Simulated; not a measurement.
# Zr2O: scans of the energy surface, part 2 of 4

This session takes Zr2O and sets out to disturb the structure and relax it again and break the symmetry and see whether a relaxation comes back.

DFT r2SCAN, scalar-relativistic, plane waves, PAW. Earlier steps stand in the parts before.

**5. Relaxing from there**

input.yaml

```yaml
crystal:
  lattice:
    - [4.8457251933, 0.0, 0.0]
    - [0.0, 4.8457251933, 0.0]
    - [0.0, 0.0, 4.8457251933]
  atoms:
    - { symbol: Zr, position: [0.2686868354, 0.2620743106, 0.7762297562] }
    - { symbol: Zr, position: [0.7686868354, 0.2620743106, 0.2762297562] }
    - { symbol: Zr, position: [0.2686868354, 0.7620743106, 0.2762297562] }
    - { symbol: Zr, position: [0.7686868354, 0.7620743106, 0.7762297562] }
    - { symbol: O, position: [-0.0373736707, -0.0241486213, -0.0524595124] }
    - { symbol: O, position: [0.4626263293, 0.4758513787, 0.4475404876] }
basis:
  ecutwfc: 500
kpoints:
  mp_grid: { grid: [8, 8, 8] }
hamiltonian:
  xc: r2scan
scf:
  occupations: { method: gaussian, width: 0.15 }
output:
  forces: true
  stress: true
  eigenvalues: true
relax:
  adjacent_minimum: "off"
  f_tol: 0.01
  max_steps: 80
  cell: { stress_tol: 0.1 }
```

Command:

```console
$ dft run input.yaml --threads 2 --pin off --max-ram 5120MiB --backend cpu --events-out ev --progress --plain --runs-dir out
```

Output:

```text
Warning: RAYON_NUM_THREADS=2 ignored (pool sized by the plan → 2); use --threads N
Engine: dft, x86_64-unknown-linux-gnu
Pseudopotentials: kind: paw
Pseudopotential: Zr, paw, valence charge 12, recommended cutoff 500 eV (meta_gga), Zr.paw
Pseudopotential: O, paw, valence charge 6, recommended cutoff 500 eV (meta_gga), O.paw
Functional definition: r2SCAN
  parameter k0 = 0.174
  parameter k1 = 0.065
  parameter a1 = 4.9479
  exchange = r2scan_x(k0 = k0, k1 = k1, a1 = a1)
  correlation = r2scan_c
Crystal: 6 atoms, lattice volume = 113.783 Å³
Basis set: ecut = 500 eV, 2945 PW (Γ), exchange–correlation on 144×144×144 points (64 copies of the dense FFT grid, shifted against one another)
Bands: 36, of which v1, the nominal top of the filled ones, is band 30 counted from 1 (29 counted from 0)
Symmetry: 1 space group operations
Space group: P1 (ITA 1), of the structure as read, at distance tolerance 4.8e-5 Å
k-points: 260 of 512 (time reversal used)
Non-local potential: Zr, projectors of the file, l = 0: 3, l = 1: 2, l = 2: 2, l = 3: 2
Non-local potential: O, projectors of the file, l = 0: 2, l = 1: 2, l = 2: 1
PAW form: soft (Blöchl's): semilocal exchange-correlation on the pseudo side does not see the compensation charge
PAW frozen core: Zr, regenerated for the run's functional (the file was generated under x = pbe(κ = 0.804, μ = 0.2195149727645171), c = pbe(β = 0.06672455060314922))
PAW frozen core: O, regenerated for the run's functional (the file was generated under x = pbe(κ = 0.804, μ = 0.2195149727645171), c = pbe(β = 0.06672455060314922))
PAW one-centre angular grid: Zr, 590 points (default); XC on 160 Gauss nodes
PAW one-centre angular grid: O, 302 points (default); XC on 160 Gauss nodes
Initial density: superposition of atomic densities (neutral atoms: chi_scale 0, normalization atom), corrected by the library's trained network
Initial wavefunctions: pseudopotential atomic-orbital guess
Functional: x = r2scan, c = r2scan; τ floored in thin density (d = 2e-4 eV/Å³)
SCF iter   1: F=—  HF=-17919.434969 eV  |F-HF|=—  |Δ(HF+E_count)|=         —  Δρ=1.16e-2  dr2=1.63e-1  dr2_τ=3.77e-1  ethr=1.77e-3  ⟨swp⟩=4.3  Hψ=35547  notcnv=0
preconditioner: auto → Kerker (q_TF=auto, 2.452 Å⁻¹)  [metal: Δε(μ)=0.003 eV  Ē_g=5.691 eV  σ=0.150 eV  W_gap=0.01  n_scr=26 (ndim 8)  ℏωp=17.1 eV  f_vac=0.000  D(μ)=5.61/eV (n_scr^D=56)]
SCF iter   2: F=—  HF=-17919.584269 eV  |F-HF|=—  |Δ(HF+E_count)|=   1.49e-1  Δρ=6.37e-3  dr2=4.49e-2  dr2_τ=2.64e-3  ethr=2.72e-4  ⟨swp⟩=2.0  Hψ=16731  notcnv=0  defer=30
SCF iter   3: F=—  HF=-17919.584184 eV  |F-HF|=—  |Δ(HF+E_count)|=   8.44e-5  Δρ=1.76e-3  dr2=3.39e-3  dr2_τ=3.33e-4  ethr=7.48e-5  ⟨swp⟩=2.5  Hψ=17536  notcnv=0  defer=30
SCF iter   4: F=—  HF=-17919.585035 eV  |F-HF|=—  |Δ(HF+E_count)|=   8.50e-4  Δρ=1.00e-3  dr2=1.38e-3  dr2_τ=1.81e-4  ethr=5.65e-6  ⟨swp⟩=2.0  Hψ=13059  notcnv=0  defer=30
SCF iter   5: F=—  HF=-17919.584922 eV  |F-HF|=—  |Δ(HF+E_count)|=   1.12e-4  Δρ=2.80e-4  dr2=1.26e-4  dr2_τ=9.37e-6  ethr=2.31e-6  ⟨swp⟩=2.0  Hψ=12962  notcnv=0  defer=30
SCF iter   6: F=—  HF=-17919.584953 eV  |F-HF|=—  |Δ(HF+E_count)|=   3.07e-5  Δρ=9.03e-5  dr2=1.54e-5  dr2_τ=1.26e-6  ethr=2.10e-7  ⟨swp⟩=2.0  Hψ=12510  notcnv=0  defer=30
SCF iter   7: F=—  HF=-17919.584955 eV  |F-HF|=—  |Δ(HF+E_count)|=   1.75e-6  Δρ=4.38e-5  dr2=2.82e-6  dr2_τ=3.66e-7  ethr=2.57e-8  ⟨swp⟩=2.0  Hψ=14436  notcnv=0  defer=30
SCF iter   8: F=—  HF=-17919.584955 eV  |F-HF|=—  |Δ(HF+E_count)|=   2.32e-7  Δρ=1.01e-5  dr2=1.73e-7  dr2_τ=1.14e-8  ethr=4.69e-9  ⟨swp⟩=2.0  Hψ=14799  notcnv=0  defer=30
SCF iter   9: F=-17919.584955 eV  HF=-17919.584955 eV  |F-HF|=2.24e-8  |Δ(HF+E_count)|=   7.80e-8  Δρ=5.19e-6  dr2=4.55e-8  dr2_τ=5.43e-9  ethr=1.67e-10  ⟨swp⟩=4.7  Hψ=30589  notcnv=0
SCF 1 converged in 9 iterations: F = -17919.584955 eV  dr2 = 4.55e-8
relax step   1: F+E_penalty+E_count = -17919.58495487 eV  Δ(F+E_penalty+E_count) = +0.000e0 eV  max|allowed force component| = 8.758e0 eV/Å  Δτ_max = 0.0000 Å  P = +11.253 GPa  Ω = 113.783 Å³  (9 SCF iters, dr2 threshold 1.00e-7 eV, accepted)
Crystal: 6 atoms, lattice volume = 117.101 Å³
Basis set: ecut = 500 eV, 2955 PW (Γ), exchange–correlation on 144×144×144 points (64 copies of the dense FFT grid, shifted against one another)
Initial density: handed on by an earlier stage of this run
Initial wavefunctions: those handed on with the density
iter 1 solved again at ethr=3.76e-4 eV; its pass at ethr=3.10e-3 eV (dr2=2.26e-1 eV) is discarded
SCF iter   1: F=—  HF=-17920.689622 eV  |F-HF|=—  |Δ(HF+E_count)|=         —  Δρ=1.79e-2  dr2=2.26e-1  dr2_τ=4.61e0  ethr=3.76e-4  ⟨swp⟩=1.0  Hψ=54122  notcnv=0
preconditioner: auto → Kerker (q_TF=auto, 2.441 Å⁻¹)  [metal: Δε(μ)=0.001 eV  Ē_g=5.408 eV  σ=0.150 eV  W_gap=0.00  n_scr=26 (ndim 8)  ℏωp=16.8 eV  f_vac=0.000  D(μ)=7.73/eV (n_scr^D=80)]
SCF iter   2: F=—  HF=-17921.576978 eV  |F-HF|=—  |Δ(HF+E_count)|=   8.87e-1  Δρ=9.68e-3  dr2=7.00e-2  dr2_τ=7.61e-3  ethr=3.76e-4  ⟨swp⟩=2.0  Hψ=18725  notcnv=0
SCF iter   3: F=—  HF=-17921.581461 eV  |F-HF|=—  |Δ(HF+E_count)|=   4.48e-3  Δρ=4.04e-3  dr2=1.89e-2  dr2_τ=1.40e-3  ethr=1.17e-4  ⟨swp⟩=2.0  Hψ=11909  notcnv=0
SCF iter   4: F=—  HF=-17921.582919 eV  |F-HF|=—  |Δ(HF+E_count)|=   1.46e-3  Δρ=1.04e-3  dr2=1.78e-3  dr2_τ=1.95e-4  ethr=3.15e-5  ⟨swp⟩=2.3  Hψ=15823  notcnv=0
SCF iter   5: F=—  HF=-17921.583299 eV  |F-HF|=—  |Δ(HF+E_count)|=   3.81e-4  Δρ=5.51e-4  dr2=3.42e-4  dr2_τ=4.20e-5  ethr=2.96e-6  ⟨swp⟩=2.0  Hψ=13150  notcnv=0
SCF iter   6: F=—  HF=-17921.583341 eV  |F-HF|=—  |Δ(HF+E_count)|=   4.13e-5  Δρ=2.53e-4  dr2=6.80e-5  dr2_τ=9.36e-6  ethr=5.70e-7  ⟨swp⟩=2.0  Hψ=12997  notcnv=0
SCF iter   7: F=—  HF=-17921.583341 eV  |F-HF|=—  |Δ(HF+E_count)|=   8.20e-7  Δρ=6.70e-5  dr2=4.51e-6  dr2_τ=3.86e-7  ethr=1.13e-7  ⟨swp⟩=2.0  Hψ=12768  notcnv=0
SCF iter   8: F=—  HF=-17921.583344 eV  |F-HF|=—  |Δ(HF+E_count)|=   3.07e-6  Δρ=1.91e-5  dr2=6.83e-7  dr2_τ=7.56e-8  ethr=7.52e-9  ⟨swp⟩=2.0  Hψ=13253  notcnv=0
SCF iter   9: F=-17921.583345 eV  HF=-17921.583345 eV  |F-HF|=2.88e-8  |Δ(HF+E_count)|=   2.63e-7  Δρ=8.20e-6  dr2=1.51e-7  dr2_τ=1.23e-8  ethr=1.00e-9  ⟨swp⟩=5.2  Hψ=32371  notcnv=0
SCF 2 converged in 9 iterations: F = -17921.583345 eV  dr2 = 1.51e-7
relax step   2: F+E_penalty+E_count = -17921.58334472 eV  Δ(F+E_penalty+E_count) = -1.998e0 eV  max|allowed force component| = 3.304e0 eV/Å  Δτ_max = 0.1908 Å  P = +1.562 GPa  Ω = 117.101 Å³  energy of the carried Pulay correction = -1.868e-3 eV  (9 SCF iters, dr2 threshold 6.00e-7 eV, accepted)
Crystal: 6 atoms, lattice volume = 111.962 Å³
Basis set: ecut = 500 eV, 2857 PW (Γ), exchange–correlation on 144×144×144 points (64 copies of the dense FFT grid, shifted against one another)
iter 1 solved again at ethr=5.99e-4 eV; its pass at ethr=3.10e-3 eV (dr2=3.59e-1 eV) is discarded
SCF iter   1: F=—  HF=-17921.791828 eV  |F-HF|=—  |Δ(HF+E_count)|=         —  Δρ=1.65e-2  dr2=3.61e-1  dr2_τ=3.73e0  ethr=5.99e-4  ⟨swp⟩=1.0  Hψ=57565  notcnv=0
preconditioner: auto → Kerker (q_TF=auto, 2.459 Å⁻¹)  [metal: Δε(μ)=0.001 eV  Ē_g=5.341 eV  σ=0.150 eV  W_gap=0.00  n_scr=26 (ndim 8)  ℏωp=17.2 eV  f_vac=0.000  D(μ)=8.31/eV (n_scr^D=82)]
SCF iter   2: F=—  HF=-17922.377665 eV  |F-HF|=—  |Δ(HF+E_count)|=   5.86e-1  Δρ=9.30e-3  dr2=1.03e-1  dr2_τ=5.06e-3  ethr=5.99e-4  ⟨swp⟩=2.0  Hψ=17946  notcnv=0
SCF iter   3: F=—  HF=-17922.377225 eV  |F-HF|=—  |Δ(HF+E_count)|=   4.41e-4  Δρ=2.69e-3  dr2=1.47e-2  dr2_τ=1.37e-3  ethr=1.71e-4  ⟨swp⟩=2.2  Hψ=12341  notcnv=0
SCF iter   4: F=—  HF=-17922.377576 eV  |F-HF|=—  |Δ(HF+E_count)|=   3.51e-4  Δρ=1.17e-3  dr2=1.86e-3  dr2_τ=1.55e-4  ethr=2.44e-5  ⟨swp⟩=2.0  Hψ=12553  notcnv=0
SCF iter   5: F=—  HF=-17922.377798 eV  |F-HF|=—  |Δ(HF+E_count)|=   2.22e-4  Δρ=6.26e-4  dr2=4.14e-4  dr2_τ=4.71e-5  ethr=3.10e-6  ⟨swp⟩=2.0  Hψ=13048  notcnv=0
SCF iter   6: F=—  HF=-17922.377868 eV  |F-HF|=—  |Δ(HF+E_count)|=   7.03e-5  Δρ=1.65e-4  dr2=4.06e-5  dr2_τ=4.10e-6  ethr=6.90e-7  ⟨swp⟩=2.0  Hψ=13313  notcnv=0
SCF iter   7: F=—  HF=-17922.377877 eV  |F-HF|=—  |Δ(HF+E_count)|=   8.58e-6  Δρ=6.53e-5  dr2=6.23e-6  dr2_τ=5.73e-7  ethr=6.77e-8  ⟨swp⟩=2.0  Hψ=12862  notcnv=0
SCF iter   8: F=—  HF=-17922.377880 eV  |F-HF|=—  |Δ(HF+E_count)|=   3.06e-6  Δρ=2.27e-5  dr2=6.70e-7  dr2_τ=3.32e-8  ethr=1.04e-8  ⟨swp⟩=2.0  Hψ=12675  notcnv=0
SCF iter   9: F=-17922.377880 eV  HF=-17922.377880 eV  |F-HF|=8.32e-8  |Δ(HF+E_count)|=   4.57e-7  Δρ=1.51e-5  dr2=2.02e-7  dr2_τ=2.80e-8  ethr=1.00e-9  ⟨swp⟩=5.6  Hψ=35833  notcnv=0
SCF 3 converged in 9 iterations: F = -17922.377880 eV  dr2 = 2.02e-7
relax step   3: F+E_penalty+E_count = -17922.37788007 eV  Δ(F+E_penalty+E_count) = -7.945e-1 eV  max|allowed force component| = 1.082e0 eV/Å  Δτ_max = 0.1700 Å  P = +2.821 GPa  Ω = 111.962 Å³  energy of the carried Pulay correction = +1.048e-3 eV  (9 SCF iters, dr2 threshold 6.00e-7 eV, accepted)
[... 13 lines left out ...]
relax step   4: F+E_penalty+E_count = -17922.52745113 eV  Δ(F+E_penalty+E_count) = -1.496e-1 eV  max|allowed force component| = 2.580e-2 eV/Å  Δτ_max = 0.1109 Å  P = +0.110 GPa  Ω = 113.676 Å³  energy of the carried Pulay correction = +6.119e-5 eV  (8 SCF iters, dr2 threshold 6.00e-7 eV, accepted)
[... 11 lines left out ...]
relax step   5: F+E_penalty+E_count = -17922.52838461 eV  Δ(F+E_penalty+E_count) = -9.335e-4 eV  max|allowed force component| = 6.281e-4 eV/Å  Δτ_max = 0.0082 Å  P = -0.004 GPa  Ω = 113.771 Å³  energy of the carried Pulay correction = +6.982e-6 eV  (6 SCF iters, dr2 threshold 3.01e-7 eV, accepted)
Initial wavefunctions: pseudopotential atomic-orbital guess (no wavefunctions were taken with the density)
iter 1 solved again at ethr=1.98e-8 eV; its pass at ethr=3.10e-3 eV (dr2=1.19e-5 eV) is discarded
SCF iter   1: F=—  HF=-17922.528372 eV  |F-HF|=—  |Δ(HF+E_count)|=         —  Δρ=1.27e-5  dr2=2.58e-7  dr2_τ=1.64e-8  ethr=1.98e-8  ⟨swp⟩=4.0  Hψ=65381  notcnv=0
preconditioner: auto → Kerker (q_TF=auto, 2.452 Å⁻¹)  [metal: Δε(μ)=0.011 eV  Ē_g=5.320 eV  σ=0.150 eV  W_gap=0.04  n_scr=26 (ndim 8)  ℏωp=17.1 eV  f_vac=0.000  D(μ)=8.90/eV (n_scr^D=92)]
SCF iter   2: F=—  HF=-17922.528373 eV  |F-HF|=—  |Δ(HF+E_count)|=   7.10e-7  Δρ=7.74e-6  dr2=1.04e-7  dr2_τ=3.36e-9  ethr=4.30e-10  ⟨swp⟩=2.1  Hψ=15184  notcnv=0
SCF iter   3: F=—  HF=-17922.528373 eV  |F-HF|=—  |Δ(HF+E_count)|=   3.97e-8  Δρ=3.64e-6  dr2=1.87e-8  dr2_τ=2.83e-9  ethr=1.73e-10  ⟨swp⟩=2.0  Hψ=12313  notcnv=0
SCF iter   4: F=—  HF=-17922.528373 eV  |F-HF|=—  |Δ(HF+E_count)|=   6.52e-9  Δρ=9.34e-7  dr2=1.45e-9  dr2_τ=6.08e-11  ethr=3.11e-11  ⟨swp⟩=2.0  Hψ=13151  notcnv=0
SCF iter   5: F=—  HF=-17922.528373 eV  |F-HF|=—  |Δ(HF+E_count)|=  6.55e-10  Δρ=5.18e-7  dr2=4.08e-10  dr2_τ=3.17e-11  ethr=2.42e-12  ⟨swp⟩=2.0  Hψ=12779  notcnv=0
SCF iter   6: F=-17922.528373 eV  HF=-17922.528373 eV  |F-HF|=1.46e-11  |Δ(HF+E_count)|=  1.82e-10  Δρ=1.16e-7  dr2=2.55e-11  dr2_τ=2.47e-12  ethr=1.00e-12  ⟨swp⟩=4.2  Hψ=30002  notcnv=0
SCF 6 converged in 6 iterations: F = -17922.528373 eV  dr2 = 2.55e-11
relax step   6: F+E_penalty+E_count = -17922.52837295 eV  Δ(F+E_penalty+E_count) = +1.166e-5 eV  max|allowed force component| = 5.163e-4 eV/Å  Δτ_max = 0.0000 Å  P = -0.010 GPa  Ω = 113.771 Å³  stress off target by 5.05e-2 GPa  SCF on the basis re-selected at this cell (its energy is not comparable with the rows above)  (6 SCF iters)
basis re-selected at this cell: Δ(F+E_penalty+E_count) = +1.166e-5 eV, ΔP = -0.006 GPa vs the last step (what re-selecting the basis moved, of the pressure what is left beyond the Pulay correction that the steps carried, after the strain that the cell walked since its last selection, with what the two solves' SCF thresholds leave and, on support functions, any second-order correction that the steps lacked; it is no measure of the basis error at this ecutwfc). This SCF's stress stands 5.05e-2 GPa from its target on what of the cell is left free (relax.cell.stress_tol is 1.00e-1 GPa) and its largest allowed force component is 5.16e-4 eV/Å (relax.f_tol is 1.00e-2 eV/Å): within both
SCF converged after 6 iterations
Free energy (F): -17922.528373 eV
Harris-Foulkes:  -17922.528373 eV  (|F-HF|=1.46e-11)
Internal energy: -17922.428239 eV  (E = F + TS)
E sigma→0 (E₀):  -17922.478306 eV
Entropy (-TS):   -0.100133 eV (-16.689 meV/atom)
Fermi energy:    12.690434 eV
--- Per-component energies (eV) ---
  E_band       = -507.803612
  E_kinetic    = 1682.938608
  E_local      = -3559.537007  (includes V_loc(G=0)·N_el)
  E_nonlocal   = 410.036108
  E_hartree    = 1172.836925
  E_xc         = -768.264183
  E_vxc        = -1053.444555  (∫ρ·V_xc dr)
  E_paw        = -12203.229270  (= ΣΔE_a)
  E_vpaw       = -396.509835  (= ΣTr[D̂ρ^β])
  E_aug_tail   = 0.002163  (compensation charges beyond the density's cutoff)
  E_vtau       = 63.037054  (kinetic-family band-sum trace: ∫τ·v_τ [+ j·A + Jᵃ·Aᵃ] dr)
  E_ewald      = -4656.488735
  E_core_change = -0.722848  (= ΣΔE_core)
  E_smearing   = -0.100133  (= −TS)
  E_closure    = 0.000000  (closes the sum)
  Σ components = -17922.528373   (vs F -17922.528373, Δ=0.00e0)
--- Forces (eV/Å), atoms counted from 1 ---
  atom   1  Zr    -0.00031371     0.00036542     0.00011691
  atom   2  Zr     0.00018028     0.00030886    -0.00022969
  atom   3  Zr    -0.00026973    -0.00012957    -0.00029942
  atom   4  Zr     0.00004281    -0.00046090     0.00024215
  atom   5  O     -0.00001671    -0.00051625     0.00011943
  atom   6  O      0.00037721     0.00043253     0.00005060
  max |Σ_I F_I| component: 1.38e-7 eV/Å
--- Stress (GPa, compression-positive) ---
       -0.010547       0.003018       0.036234
        0.003018      -0.005630       0.012725
        0.036234       0.012725      -0.015319
  P = ⅓ Tr σ = -0.0105 GPa (-0.105 kbar)
--- Band table (eV; the first three rows and the last of 260) ---
  k-point 0: bands = ["-38.3044", "-38.2016", "-38.2014", "-38.2013", "-16.9263", "-15.7647", "-15.7647", "-15.7624", "-15.7622", "-15.7621", "-15.4537", "-15.4533", "-15.4532", "-15.2964", "-15.2959", "-15.2953", "-9.4228", "-7.1769", "4.8016", "4.8017", "4.8019", "7.3946", "7.3950", "7.3954", "7.7986", "10.6933", "10.6935", "10.9944", "10.9972", "10.9995", "14.4164", "14.4175", "15.2987", "15.3000", "15.3990", "15.4040"]
  k-point 1: bands = ["-38.3005", "-38.2054", "-38.2014", "-38.2014", "-16.8892", "-15.8146", "-15.7599", "-15.7597", "-15.7531", "-15.7492", "-15.4656", "-15.4503", "-15.4501", "-15.3193", "-15.3028", "-15.3027", "-9.3296", "-7.2598", "4.8679", "4.8686", "4.8899", "7.2115", "7.2809", "7.2818", "8.0043", "10.7776", "10.8317", "10.9855", "11.1622", "11.1631", "14.0799", "14.0994", "15.1471", "15.1736", "15.3482", "15.4356"]
  k-point 2: bands = ["-38.2894", "-38.2166", "-38.2014", "-38.2013", "-16.7811", "-15.9607", "-15.7542", "-15.7538", "-15.7201", "-15.7046", "-15.5001", "-15.4408", "-15.4405", "-15.3805", "-15.3216", "-15.3215", "-9.0705", "-7.4955", "5.0513", "5.0525", "5.1408", "6.8578", "6.9961", "6.9976", "8.4467", "10.8693", "11.0277", "11.2088", "11.6033", "11.6046", "13.3860", "13.4759", "14.5721", "14.8379", "15.4887", "15.5206"]
  k-point 259: bands = ["-38.2379", "-38.2232", "-38.2232", "-38.2231", "-16.9587", "-15.9120", "-15.9117", "-15.9115", "-15.5656", "-15.5655", "-15.5653", "-15.3316", "-15.3315", "-15.3312", "-15.3294", "-15.3293", "-9.4001", "-7.1806", "5.0246", "5.0257", "5.0266", "7.1065", "7.1068", "7.1072", "10.0655", "10.0670", "10.0682", "13.1123", "13.1136", "13.3391", "13.3421", "13.3458", "13.9977", "14.0024", "14.0070", "15.5774"]
--- Relaxed structure (5 steps of the walk, 5 accepted, 1 SCFs on fresh bases) ---
  F+E_penalty+E_count = -17922.52837295 eV   max|allowed force component| = 5.163e-4 eV/Å   (the final SCF, on the basis selected at the relaxed cell)
  cell:  # Å, volume = 113.7705 Å³
    - [4.845556710174977, -0.00014579141157321533, -0.0018589273573490876]
    - [-0.00014579141157321533, 4.845198229321062, -0.0006572952673991821]
    - [-0.0018589273573490876, -0.0006572952673991821, 4.845900913917611]
  atoms:
    - { symbol: Zr, position: [0.25004312886558855, 0.24992637001738108, 0.7499698539387035] }
    - { symbol: Zr, position: [0.7499656007591181, 0.24992775399824818, 0.2500396346057496] }
    - { symbol: Zr, position: [0.2500293094355522, 0.7500647037107043, 0.25003873221590445] }
    - { symbol: Zr, position: [0.7499693576200684, 0.7500788826918673, 0.7499537803596946] }
    - { symbol: O, position: [5.4963037303387615e-5, 0.00016569275461717203, 1.0899945115545164e-5] }
    - { symbol: O, position: [0.4999376404823698, 0.49983659662718266, 0.49998709893483273] }
```

Run time: 5.2 min. Hardware: 2 threads of Intel Xeon 6975P-C (Granite Rapids), shared host; peak memory 1.4 GiB.

Step by step:

```csv
step,E - E(step 1) (eV/cell),largest force component (eV/Å),pressure (GPa),volume (Å³)
1,0.0000,8.7582,11.25,113.78
2,-1.9984,3.3045,1.56,117.10
3,-2.7929,1.0821,2.82,111.96
4,-2.9425,0.0258,0.11,113.68
5,-2.9434,0.0006,0.00,113.77
6,-2.9434,0.0005,-0.01,113.77
```

Step 1 is the start. Step 6 repeats the geometry before it on a plane-wave basis chosen anew for that cell, so its energy need not be comparable with the rows above.

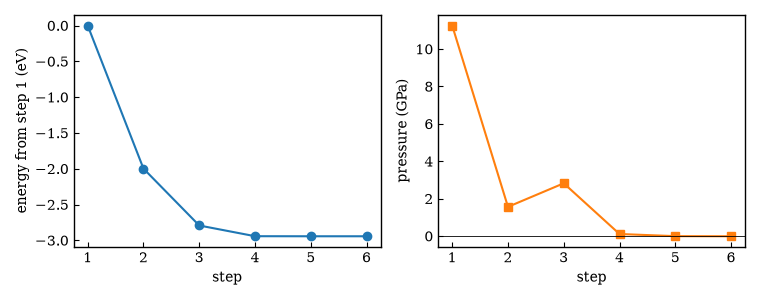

Energy and pressure along the relaxation.

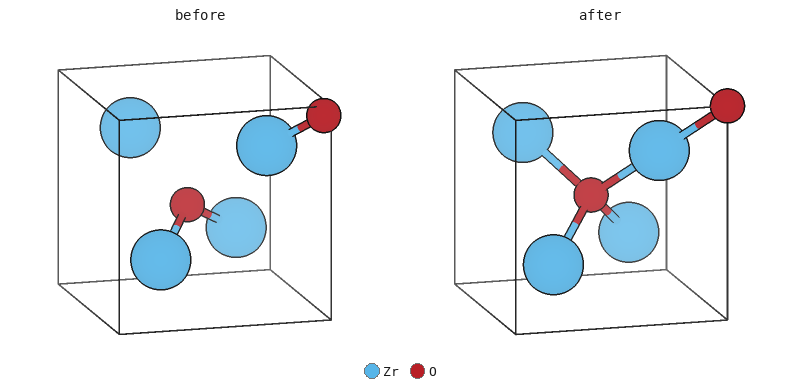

The structure before (left) and after (right) the relaxation, drawn at the same scale.

|  | before | after | change |
| --- | --- | --- | --- |
| a (Å) | 4.846 | 4.846 | 0.0 % |
| b (Å) | 4.846 | 4.845 | 0.0 % |
| c (Å) | 4.846 | 4.846 | 0.0 % |
| α (°) | 90.00 | 90.02 | 0.0 % |
| β (°) | 90.00 | 90.04 | 0.0 % |
| volume (Å³/atom) | 18.96 | 18.96 | 0.0 % |
| shortest distance (Å) | 1.626 | 2.098 | +29.0 % |
| space group (0.01 Å) | P1 | Pn-3m | changed |

**6. The disturbance**

All atoms moved at random, sigma 0.15 Å a component. Displacements in the unstrained cell, with the mean shift removed:

```
atom  ux (Å)  uy (Å)  uz (Å)
 Zr1  -0.007   0.096   0.009
 Zr2  -0.295  -0.029   0.191
 Zr3  -0.069  -0.044   0.089
 Zr4   0.204   0.274  -0.354
  O5  -0.102  -0.249  -0.018
  O6   0.269  -0.048   0.083
```

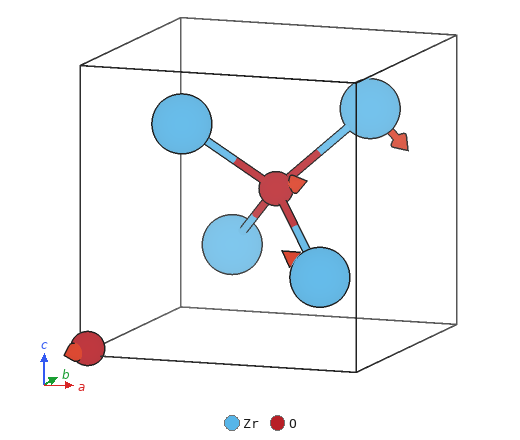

The displacements as arrows, enlarged. Each atom of the cell is drawn once.

(Continued in part 3 of 4.)
